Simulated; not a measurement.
## Single-point calculation of AlGaN2

- system: AlGaN2 (4 atoms in the cell)
- method: DFT PBE, scalar-relativistic, plane waves, PAW, no spin polarisation

The structure derives from a Materials Project entry. Figures and captions count atoms from 1; the log counts them from 0 in places.

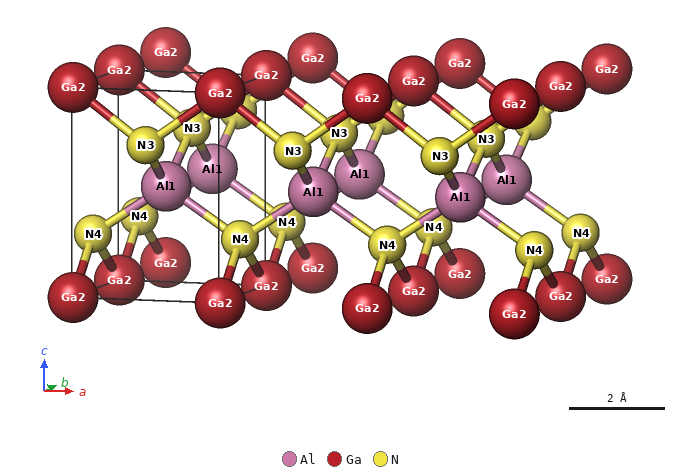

**Figure 1.** The input geometry (ball-and-stick view of the cell of the calculation, repeated 3 × 2 × 1, seen slightly off an axis; atoms are numbered from 1 in the order of the input).

**Input**
```yaml
crystal:
  lattice:
    - [3.2529048829, 0.0, 0.0]
    - [0.0, 3.2529048829, 0.0]
    - [0.0, 0.0, 4.4628929242]
  atoms:
    - { symbol: Al, position: [0.4842187209, 0.5, 0.5] }
    - { symbol: Ga, position: [0.0086119055, 0.0, 0.0] }
    - { symbol: "N", position: [0.5009509299, 0.0, 0.738273925] }
    - { symbol: "N", position: [-0.0134193168, 0.5, 0.261726075] }
basis:
  ecutwfc: 520.0
kpoints:
  mp_grid: { grid: [8, 8, 6] }
hamiltonian:
  xc: pbe
  pseudopotentials: { kind: paw }
scf:
  occupations: { method: gaussian, width: 0.05 }
output:
  forces: true
  stress: true
  eigenvalues: true
  write_density: true
  write_potential: true
  elf: true
  volumetric_format: npy
```

Machine: 1 thread of Arm Neoverse N1, 98 GiB of memory available, shared host.

Command:
```bash
dft run input.yaml --threads 1 --pin off --max-ram 2048MiB --backend cpu --events-out ev --progress --plain --runs-dir out
```

**Output**
```
Engine: dft, aarch64-unknown-linux-gnu
Pseudopotentials: kind: paw
Pseudopotential: Al, paw, valence charge 3, recommended cutoff 420 eV (normal), Al.paw
Pseudopotential: Ga, paw, valence charge 13, recommended cutoff 420 eV (normal), Ga.paw
Pseudopotential: N, paw, valence charge 5, recommended cutoff 420 eV (normal), N.paw
Functional definition: PBE
  parameter kappa = 0.804
  parameter beta = 0.06672455060314922
  exchange = pbe_x(kappa = kappa, mu = beta*pi^2/3)
  correlation = pbe_c(beta = beta)
Crystal: 4 atoms, lattice volume = 47.224 Å³
Basis set: ecut = 520 eV, 1273 PW (Γ), exchange–correlation on 50×50×72 points (8 copies of the dense FFT grid, shifted against one another)
Bands: 17, of which v1, the nominal top of the filled ones, is band 13 counted from 1 (12 counted from 0)
Symmetry: 2 space group operations
Space group: Pm (ITA 6), of the structure as read, at distance tolerance 3.6e-5 Å
k-points: 130 of 384 (time reversal used)
Non-local potential: Al, projectors of the file, l = 0: 2, l = 1: 2, l = 2: 1
Non-local potential: Ga, projectors of the file, l = 0: 2, l = 1: 2, l = 2: 3, l = 3: 1
Non-local potential: N, projectors of the file, l = 0: 2, l = 1: 2, l = 2: 1
PAW form: soft (Blöchl's): semilocal exchange-correlation on the pseudo side does not see the compensation charge
PAW one-centre angular grid: Al, 110 points (default); XC on 64 Gauss nodes
PAW one-centre angular grid: Ga, 590 points (default); XC on 64 Gauss nodes
PAW one-centre angular grid: N, 110 points (default); XC on 64 Gauss nodes
Initial density: superposition of atomic densities (neutral atoms: chi_scale 0, normalization atom), corrected by the library's trained network
Initial wavefunctions: pseudopotential atomic-orbital guess
Functional: x = pbe(κ = 0.804, μ = 0.2195149727645171), c = pbe(β = 0.06672455060314922)
SCF iter   1: F=—  HF=-5092.026516 eV  |F-HF|=—  |Δ(HF+E_count)|=         —  Δρ=1.06e-3  dr2=3.34e-4  ethr=1.77e-3  ⟨swp⟩=5.3  Hψ=10963  notcnv=0
preconditioner: auto → none  [insulator: Δε(μ)=2.284 eV  Ē_g=15.081 eV  σ=0.050 eV  W_gap=1.00  n_scr=14 (ndim 8)  ℏωp=27.6 eV  f_vac=0.000  D(μ)=0.00/eV (n_scr^D=0)  ε∞_Penn≈4.3]
SCF iter   2: F=—  HF=-5092.027158 eV  |F-HF|=—  |Δ(HF+E_count)|=   6.42e-4  Δρ=4.76e-4  dr2=3.49e-5  ethr=1.28e-6  ⟨swp⟩=2.1  Hψ=4888  notcnv=0
SCF iter   3: F=—  HF=-5092.027213 eV  |F-HF|=—  |Δ(HF+E_count)|=   5.52e-5  Δρ=1.55e-4  dr2=2.70e-6  ethr=1.34e-7  ⟨swp⟩=2.7  Hψ=3733  notcnv=0
SCF iter   4: F=—  HF=-5092.027223 eV  |F-HF|=—  |Δ(HF+E_count)|=   1.01e-5  Δρ=3.97e-5  dr2=2.29e-7  ethr=1.04e-8  ⟨swp⟩=2.0  Hψ=3900  notcnv=0
iter 5 did not close the SCF: its close was put off for the readings that it lacked (scf_convergence_deferred on its scf_iter line)
SCF iter   5: F=-5092.027224 eV  HF=-5092.027224 eV  |F-HF|=7.61e-8  |Δ(HF+E_count)|=   4.12e-7  Δρ=6.45e-6  dr2=3.03e-8  ethr=8.79e-10  ⟨swp⟩=2.0  Hψ=3900  notcnv=0
SCF iter   6: F=-5092.027224 eV  HF=-5092.027224 eV  |F-HF|=5.15e-10  |Δ(HF+E_count)|=   2.39e-8  Δρ=3.61e-6  dr2=1.95e-9  ethr=1.16e-10  ⟨swp⟩=5.0  Hψ=13113  notcnv=0
SCF 1 converged in 6 iterations: F = -5092.027224 eV  dr2 = 1.95e-9
  greatest PAW one-centre occupation: 0.995 electrons in one spin orbital (limit 2), on the Ga atom at site 1 (counted from 0), in its partial waves of l = 2
```

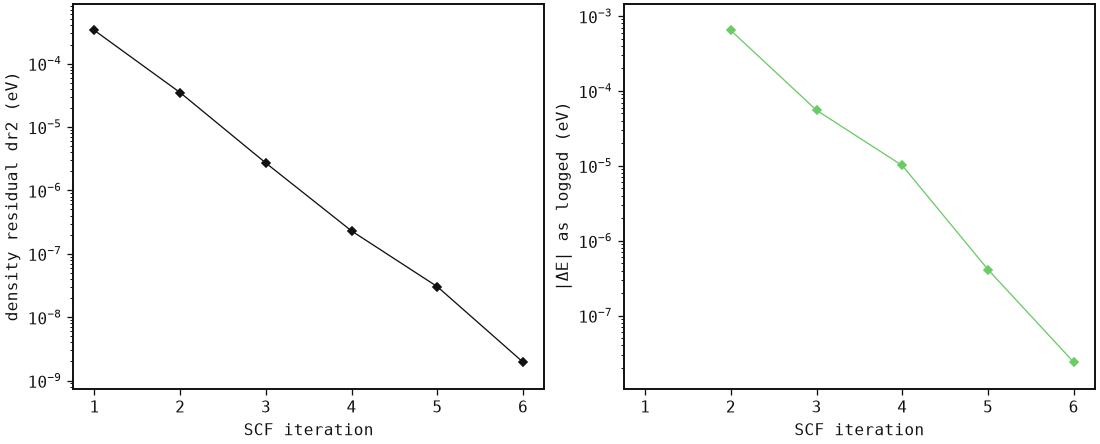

**Figure 2.** Convergence of the self-consistent field: density residual dr2 and size of the energy change against the SCF iteration. The residual falls at every step.

```
SCF converged after 6 iterations
Free energy (F): -5092.027224 eV
Harris-Foulkes:  -5092.027224 eV  (|F-HF|=5.15e-10)
Internal energy: -5092.027224 eV  (E = F + TS)
E sigma→0 (E₀):  -5092.027224 eV
Fermi energy:    8.547507 eV
--- Per-component energies (eV) ---
  E_band       = -21.038125
  E_kinetic    = 399.795674
  E_local      = -2521.557886  (includes V_loc(G=0)·N_el)
  E_nonlocal   = 529.528455
  E_hartree    = 1135.792666
  E_xc         = -228.439282
  E_vxc        = -239.212670  (∫ρ·V_xc dr)
  E_paw        = -2715.438064  (= ΣΔE_a)
  E_vpaw       = -461.175101  (= ΣTr[D̂ρ^β])
  E_aug_tail   = 0.000005  (compensation charges beyond the density's cutoff)
  E_ewald      = -1691.708790
  E_smearing   = -0.000000  (= −TS)
  E_closure    = 0.000000  (closes the sum)
  Σ components = -5092.027224   (vs F -5092.027224, Δ=0.00e0)
--- Forces (eV/Å), atoms counted from 1 ---
  atom   1  Al     0.30340738     0.00000000     0.00564063
  atom   2  Ga    -0.41437503     0.00000000     0.02143986
  atom   3  N     -0.06267163     0.00000000    -0.06184357
  atom   4  N      0.17364208     0.00000000     0.03476352
  max |Σ_I F_I| component: 2.81e-6 eV/Å
--- Stress (GPa, compression-positive) ---
       -9.877715       0.000000      -0.428129
        0.000000      -9.843894       0.000000
       -0.428111       0.000000      -6.374189
  P = ⅓ Tr σ = -8.6986 GPa (-86.986 kbar)
--- Band table (eV; the first three rows and the last of 130) ---
  k-point 0: bands = ["-7.5157", "-6.4488", "-5.6270", "-5.6268", "-5.5855", "-5.4673", "-4.1900", "2.3461", "5.1703", "5.1725", "7.3098", "7.3930", "7.4031", "9.6919", "10.8688", "14.3326", "18.1167"]
  k-point 1: bands = ["-7.4125", "-6.4534", "-5.6285", "-5.6279", "-5.5824", "-5.4673", "-4.4164", "2.6068", "5.2888", "5.2905", "6.6752", "7.2210", "7.2296", "10.3706", "11.2391", "14.4675", "17.5812"]
  k-point 2: bands = ["-7.1544", "-6.4750", "-5.6315", "-5.6292", "-5.5699", "-5.4672", "-4.8941", "3.2319", "5.6037", "5.6149", "5.6491", "6.7913", "6.7969", "11.5722", "12.0532", "14.7385", "16.4612"]
  k-point 129: bands = ["-6.4648", "-6.4582", "-5.6103", "-5.5033", "-5.4843", "-4.0784", "-4.0759", "2.4194", "3.1975", "3.8399", "4.4035", "4.4969", "4.5168", "13.5708", "13.5799", "15.4672", "17.8009"]
```

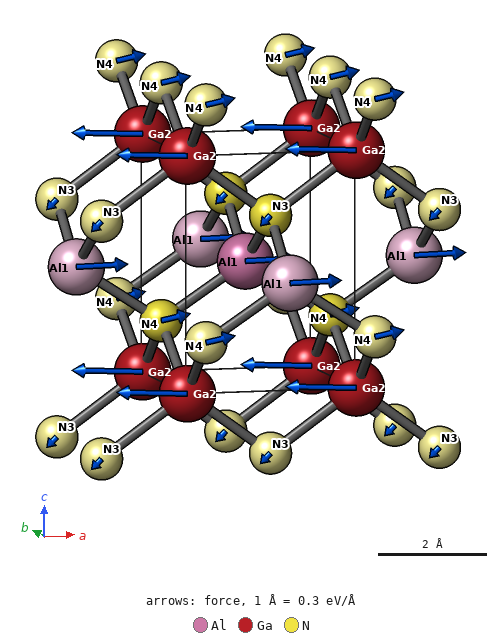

**Figure 3.** Forces on the atoms as blue arrows (ball-and-stick view of the cell of the calculation, seen slightly off an axis; neighbours outside the cell are drawn fainter; atoms are numbered from 1 in the order of the input). The largest act on Ga2 (0.41 eV/Å); Al1 (0.30 eV/Å); N4 (0.18 eV/Å). The geometry is not a stationary point of this energy.

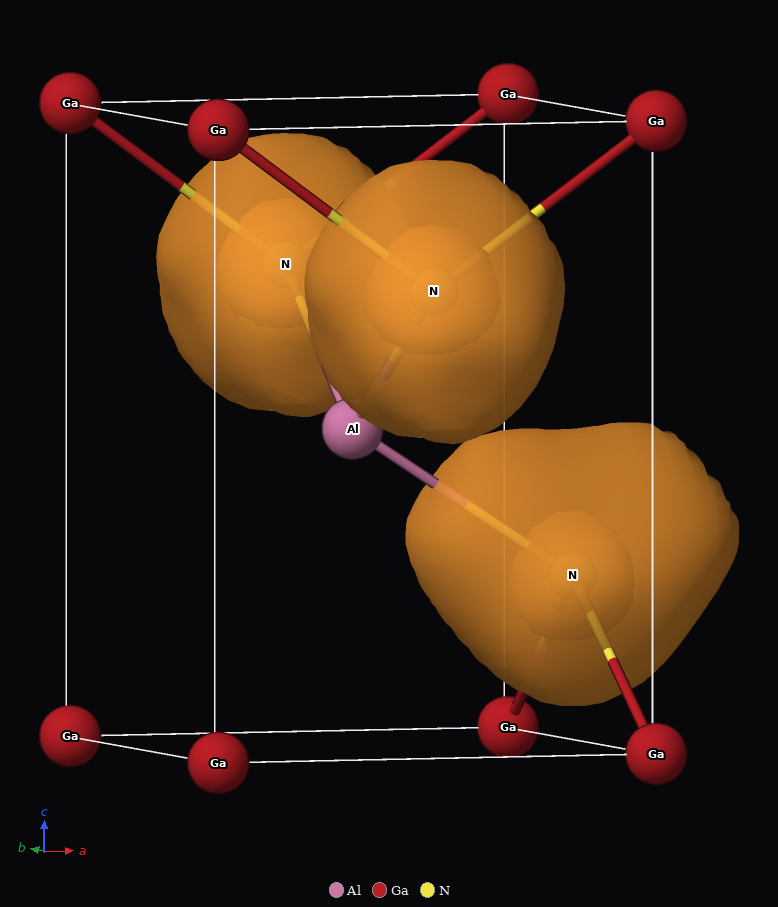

**Figure 4.** Isosurface of the ELF at 0.7 (orange), seen at an oblique angle. Core shells and regions of very low density are left out. Sticks mark near contacts. The outline is the cell set on symmetry axes. Values along the shortest contacts: Ga–N (1.98 Å): the ELF is about 0.45 at the midpoint. Core electrons are frozen (PAW), so the fields are smoothed inside the atomic spheres.

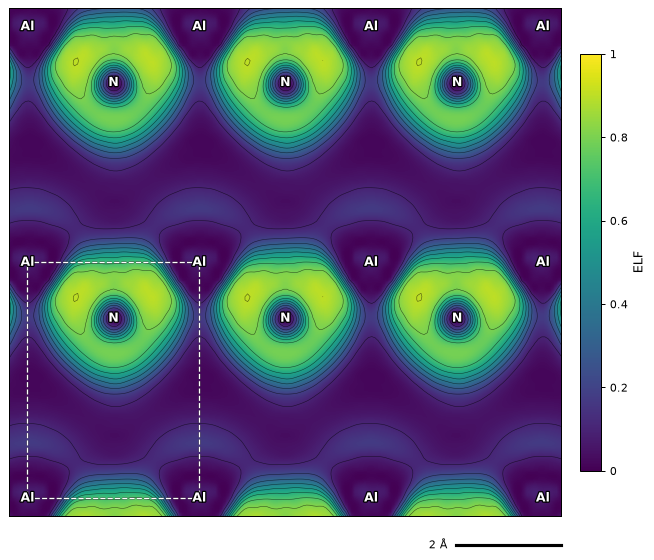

**Figure 5.** Electron localisation function on the (010) plane of the conventional cell. The section cuts through Al and N sites.

**Summary**

| quantity | value |
| --- | --- |
| outcome | converged |
| space group (tolerance 0.01 Å) | Pm (6) |
| electrons treated | 26 |
| free energy | −5092.0272 eV |
| Fermi energy | 8.548 eV |
| gap on the k-point mesh | 2.29 eV |
| pressure | −8.70 GPa |
| largest force (length of the vector) | 0.415 eV/Å |
| wall time | 32 s |
| peak memory | 0.42 GiB |

**Remarks**

The cell is under a tension of 8.7 GPa at this level, so it is not at its equilibrium volume.
